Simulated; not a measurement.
**Run report: Ti₂O, single-point calculation**

The run: single-point calculation of Ti₂O (P-3m1, 3 atoms in the cell). Method and program: DFT PBE, scalar-relativistic, plane waves, PAW, spin-polarised.

The structure derives from an entry of the Crystallography Open Database. It belongs to a series of runs on one base structure; here: bands on a fine mesh, Fermi surface.

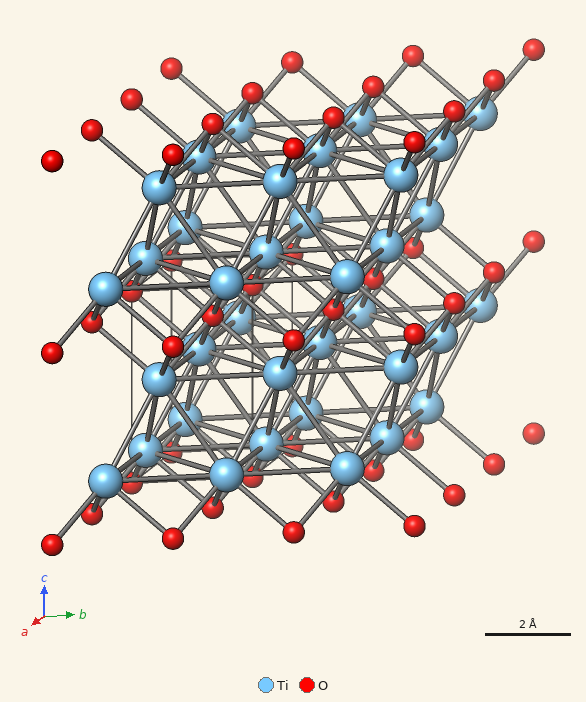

The structure as given in the input (ball-and-stick view of the cell of the calculation, repeated 3 × 3 × 2, seen slightly off an axis). An atom can appear more than once, as a periodic image.

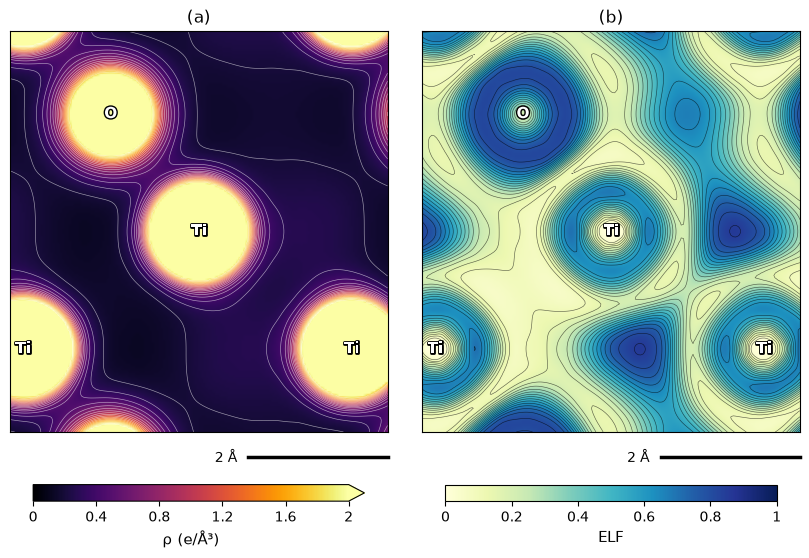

(a) valence electron density; (b) electron localisation function on the (110) plane of the conventional cell. Ti–O (2.11 Å): ρ at the midpoint is about 0.46 e/Å³; the ELF is about 0.10 at the midpoint; no shared pair; the contact is polar. Ti–Ti (2.76 Å): the density is about 0.25 e/Å³ at the midpoint; the ELF is about 0.25 at the midpoint (no shared electron pair). Away from the nuclei the density in this plane falls to 0.13 e/Å³ at its lowest.  The strong features right at Ti lie inside the PAW spheres (semicore, d or f shells) and say nothing about bonding. In a PAW calculation such maps are meaningful between the atoms, not at the nuclei.

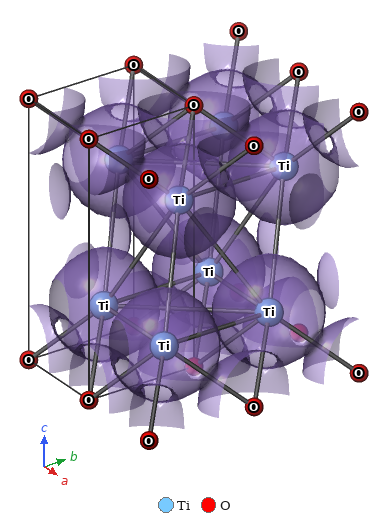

Isosurface of the valence pseudo-density at 0.4 e/Å³ (purple), seen at an oblique angle. Sticks mark near contacts. The outline is the cell set on symmetry axes. At this value the density is joined into sheets; it holds about 80 % of the electrons treated as valence (semicore included). It is pinched off along the Ti–Ti (2.76 Å) and Ti–Ti (2.92 Å) contacts. On the grid the lowest density along these lines, outside the cores, is 0.46 e/Å³ (Ti–O, 2.11 Å), 0.25 e/Å³ (Ti–Ti, 2.76 Å) and 0.2 e/Å³ (Ti–Ti, 2.92 Å).

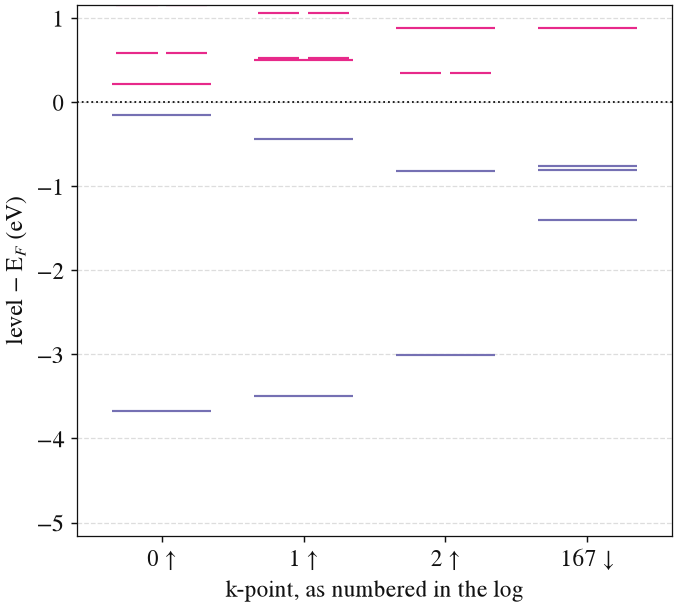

Kohn–Sham levels near the Fermi level (dotted) at the few k-points that the log prints; levels within 0.02 eV of each other stand side by side. The system is metallic on the full mesh.

The input and output of the run follow.

Input
```yaml
crystal:
  lattice:
    - [2.9180053704, 0.0, 0.0]
    - [-1.4590026852, 2.5270667792, 0.0]
    - [0.0, 0.0, 4.7174974588]
  atoms:
    - { symbol: Ti, position: [0.6666666667, 0.3333333333, 0.2678015747], spin: 0.05 }
    - { symbol: Ti, position: [0.3333333333, 0.6666666667, 0.7321984253], spin: 0.05 }
    - { symbol: O, position: [0.0, 0.0, 0.0] }
basis:
  ecutwfc: 420
  ecutrho_ratio: 4
kpoints:
  mp_grid: { grid: [14, 14, 8] }
hamiltonian:
  xc: pbe
scf:
  occupations: { method: gaussian, width: 0.05 }
  lower_state_search: "off"
output:
  forces: true
  stress: true
  eigenvalues: true
  populations: true
  eigenstates:
    nscf_kmesh: { grid: [24, 24, 14] }
    de_dk: true
    e_range: [-2.5, 2.5]
  write_density: true
  write_potential: true
  elf: true
  volumetric_format: npy
magnetization:
  spin_polarized: true
checkpoint:
  read: start.run
  write: ck
  compress: false
  write_wavefunctions: false
  write_every: 100000
```

Launch command:
```bash
dft run input.yaml --threads 4 --pin off --max-ram 9216MiB --backend cpu --events-out ev --progress --plain --runs-dir out
```

What the program printed
```
Engine: dft, aarch64-unknown-linux-gnu
Pseudopotentials: kind: paw
Pseudopotential: Ti, paw, valence charge 12, recommended cutoff 420 eV (normal), Ti.paw
Pseudopotential: O, paw, valence charge 6, recommended cutoff 420 eV (normal), O.paw
Functional definition: PBE
  parameter kappa = 0.804
  parameter beta = 0.06672455060314922
  exchange = pbe_x(kappa = kappa, mu = beta*pi^2/3)
  correlation = pbe_c(beta = beta)
Crystal: 3 atoms, lattice volume = 34.787 Å³
Basis set: ecut = 420 eV, 687 PW (Γ), exchange–correlation on 40×40×64 points (8 copies of the dense FFT grid, shifted against one another)
Bands: 20, of which v1, the nominal top of the filled ones, is band 15 counted from 1 (14 counted from 0)
Symmetry: 12 space group operations
Space group: P-3m1 (ITA 164), of the structure as read, at distance tolerance 3.3e-5 Å
Magnetic group: BNS 164.85 (UNI 1315), of the structure as read, at distance tolerance 3.3e-5 Å
k-points: 168 of 1568
Non-local potential: Ti, projectors of the file, l = 0: 3, l = 1: 2, l = 2: 3, l = 3: 1
Non-local potential: O, projectors of the file, l = 0: 2, l = 1: 2, l = 2: 1
PAW form: soft (Blöchl's): semilocal exchange-correlation on the pseudo side does not see the compensation charge
PAW one-centre angular grid: Ti, 590 points (default); XC on 64 Gauss nodes
PAW one-centre angular grid: O, 110 points (default); XC on 64 Gauss nodes
Initial density: read from a saved state, or passed on in memory by an earlier SCF of this step, an earlier step, the calling program or the single point that the run made first
Starting moments: Σ|m| = 0.1 μB on 2 of 3 sites; this step starts from the density that it was given
Initial wavefunctions: pseudopotential atomic-orbital guess
Functional: x = pbe(κ = 0.804, μ = 0.2195149727645171), c = pbe(β = 0.06672455060314922)
iter 1 solved again at ethr=6.07e-9 eV; its pass at ethr=3.10e-3 eV (dr2=1.82e-6 eV) is discarded
SCF iter   1: F=—  HF=-5569.627055 eV  |F-HF|=—  |Δ(HF+E_count)|=         —  Δρ=1.92e-7 (↑1.62e-7 ↓1.92e-7)  dr2=1.35e-11  dr2_m=3.39e-12  M=0.000 μB ∫|m|=0.000 μB  β_m=0.30  ethr=6.07e-9  ⟨swp⟩=3.0  Hψ=43316  notcnv=0
eigensolver tolerance schedule: the retry pair's looser diagonalisation over-reported the residual by 135190.04 of it (diagonalisation noise at 0.36 of the residual, at the tolerance the schedule requests for it); recorded, not acted on — ethr = c·dr2/N_el stays at c = 1.0e-1
preconditioner: auto → none  [metal: Δε(μ)=0.013 eV  Ē_g=8.520 eV  σ=0.050 eV  W_gap=0.15  n_scr=8 (ndim 8)  ℏωp=23.6 eV  f_vac=0.000  D(μ)=1.20/eV (n_scr^D=8)]
SCF iter   2: F=—  HF=-5569.627055 eV  |F-HF|=—  |Δ(HF+E_count)|=  4.78e-10  Δρ=1.63e-7 (↑1.63e-7 ↓1.20e-7)  dr2=1.14e-11  dr2_m=2.28e-12  M=0.000 μB ∫|m|=0.000 μB  β_m=0.28  ethr=1.00e-12  ⟨swp⟩=2.0  Hψ=11713  notcnv=0
SCF iter   3: F=-5569.627055 eV  HF=-5569.627055 eV  |F-HF|=6.37e-12  |Δ(HF+E_count)|=  9.09e-13  Δρ=1.03e-7 (↑1.03e-7 ↓9.54e-8)  dr2=1.13e-12  dr2_m=1.76e-12  M=0.000 μB ∫|m|=0.000 μB  ethr=1.00e-12  ⟨swp⟩=4.6  Hψ=20740  notcnv=0
WARN: the starting moments were not kept: the SCF closed with an absolute magnetisation of 2.1e-6 μB, where they sum to 0.1 μB in size (2 sites). That is at most 0.1 of that sum. Measured as dr2_m measures the in/out step, that magnetisation stands 7.9e-13 eV from none, at or under the dr2_threshold of 1.0e-11 eV: it is no larger than a step whose dr2_m would equal this threshold. The system may hold no moment; this SCF shows only that its start led to no more than that. This SCF took its magnetisation from a saved state (the deck's checkpoint.read, a session's seed or a resume), or from the single point or search that the run made first, and not from the starting moments. Where the run's atoms have moved since that state, how it is taken is a key of its own (checkpoint.density_extrapolation: follow_atoms, where typed, takes the whole of its magnetisation to them with its atoms, but for some exceptions; the density_extrapolation keyword of a session's seed is the same key). To be rid of a resumed run's state, run its deck in a fresh run directory. To be rid of the state of a single point that the run made first, give starting moments in the input or, where a deck that gives them still makes one, type scf.lower_state_search: off. To try another start, run it without that state.
SCF 1 converged in 3 iterations: F = -5569.627055 eV  dr2 = 1.13e-12
  greatest PAW one-centre occupation: 0.999 electrons in one spin orbital (limit 2), on the Ti atom at site 1 (counted from 0), in its partial waves of l = 0
NSCF: frozen V_eff on 776 k-points
SCF converged after 3 iterations
Magnetization: 0.0000 μB (15.0000 up, 15.0000 down)
Absolute magnetization: 0.0000 μB (∫|ρ↑−ρ↓|, with the PAW one-centre terms)
Spin contamination: 0.0000 ħ² per cell (⟨S²⟩ above its minimum at these occupations)
Per-site moments (μB) at R_I (Å): [(3.568675489721551e-7, 0.8686346223594121), (3.568675488976653e-7, 0.8686346223594121), (-1.896405487853475e-7, 0.8686346223594121)]
Free energy (F): -5569.627055 eV
Harris-Foulkes:  -5569.627055 eV  (|F-HF|=6.37e-12)
Internal energy: -5569.625554 eV  (E = F + TS)
E sigma→0 (E₀):  -5569.626305 eV
Entropy (-TS):   -0.001501 eV (-0.500 meV/atom)
Fermi energy:    16.134710 eV
--- Per-component energies (eV) ---
  E_band       = -237.580529
  E_kinetic    = 727.305290
  E_local      = -1697.870754  (includes V_loc(G=0)·N_el)
  E_nonlocal   = 63.170345
  E_hartree    = 694.851934
  E_xc         = -271.757375
  E_vxc        = -342.291775  (∫ρ·V_xc dr)
  E_paw        = -2253.558903  (= ΣΔE_a)
  E_vpaw       = -377.600125  (= ΣTr[D̂ρ^β])
  E_aug_tail   = 0.002634  (compensation charges beyond the density's cutoff)
  E_ewald      = -2831.768725
  E_smearing   = -0.001501  (= −TS)
  E_closure    = 0.000000  (closes the sum)
  Σ components = -5569.627055   (vs F -5569.627055, Δ=0.00e0)
--- Forces (eV/Å), atoms counted from 1 ---
  atom   1  Ti    -0.00000000    -0.00000000    -0.00155652
  atom   2  Ti     0.00000000     0.00000000     0.00155652
  atom   3  O     -0.00000000     0.00000000     0.00000000
  max |Σ_I F_I| component: 5.92e-31 eV/Å
--- Stress (GPa, compression-positive) ---
       12.305168       0.000000      -0.000000
        0.000000      12.305168      -0.000000
       -0.000000      -0.000000      12.367936
  P = ⅓ Tr σ = 12.3261 GPa (123.261 kbar)
--- Band table (eV; the first three rows and the last of 336) ---
  k-point 0 ↑: bands = ["-40.9870", "-40.8342", "-17.7204", "-16.9603", "-16.9603", "-16.8627", "-16.8627", "-16.8622", "-5.1936", "8.2566", "9.9244", "9.9244", "12.4613", "15.9770", "16.3502", "16.7106", "16.7106", "17.2817", "17.2817", "17.3431"]
  k-point 1 ↑: bands = ["-40.9821", "-40.8393", "-17.6899", "-16.9578", "-16.9578", "-16.8969", "-16.8651", "-16.8651", "-5.1832", "8.1894", "9.9135", "9.9135", "12.6430", "15.6998", "16.6362", "16.6576", "16.6576", "17.1868", "17.1868", "17.6256"]
  k-point 2 ↑: bands = ["-40.9686", "-40.8531", "-17.6023", "-16.9944", "-16.9514", "-16.9514", "-16.8715", "-16.8715", "-5.1580", "8.0401", "9.8872", "9.8872", "13.1232", "15.3130", "16.4785", "16.4785", "17.0175", "17.4325", "17.4325", "17.9354"]
  k-point 167 ↓: bands = ["-40.8183", "-40.8135", "-17.4740", "-17.4651", "-17.3246", "-17.3135", "-16.9715", "-16.9647", "-4.6830", "8.1566", "8.4841", "9.0627", "14.7278", "15.3256", "15.3677", "17.0141", "17.5910", "17.7697", "18.9202", "19.1807"]
--- Löwdin populations: 3 sites ---
  site symbol       q [e]    m [muB]
     0     Ti     11.5335     0.0000
     1     Ti     11.5335     0.0000
     2      O      6.6902    -0.0000
  spilling = 0.008093 (of n_electrons = 30.000000)
--- Fermi surface from the table of eigenstates, both spin states counted (twice the sheets' area in a run without spin) ---
  How far the three rows differ hints at the mesh's error and does not bound it.
  reading                E - E_F (eV)   area (Å⁻²)  resistivity times mean free path along x, y, z (Ω·m²), under one mean free path over the surface
  by tetrahedra                0.0165       18.722  2.1590e-15  2.1590e-15  1.0979e-15
  by the states' slopes        0.0039       19.102  2.1400e-15  2.1400e-15  1.0639e-15
  on every second point        0.0425       17.061  2.3116e-15  2.3116e-15  1.2361e-15
```

Key numbers

```tsv
quantity	value
outcome	converged
space group (tolerance 0.01 Å)	P-3m1 (164)
electrons treated	30
free energy	−5569.6271 eV
Fermi energy	16.135 eV
gap on the k-point mesh	none (metallic)
net moment of the cell	0.00 μB
integrated absolute moment	0.00 μB
pressure	12.33 GPa
largest force (length of the vector)	0.002 eV/Å
hardware	4 threads of Arm Neoverse V2, 112 GiB of memory available, shared host
wall time	9.9 s (CPU time 37 s)
peak memory	0.76 GiB
```

Notes

The program warns: some starting moments were not kept; the state was not tested for a lower one. The cell is under a pressure of 12.3 GPa at this level, so it is not at its equilibrium volume.
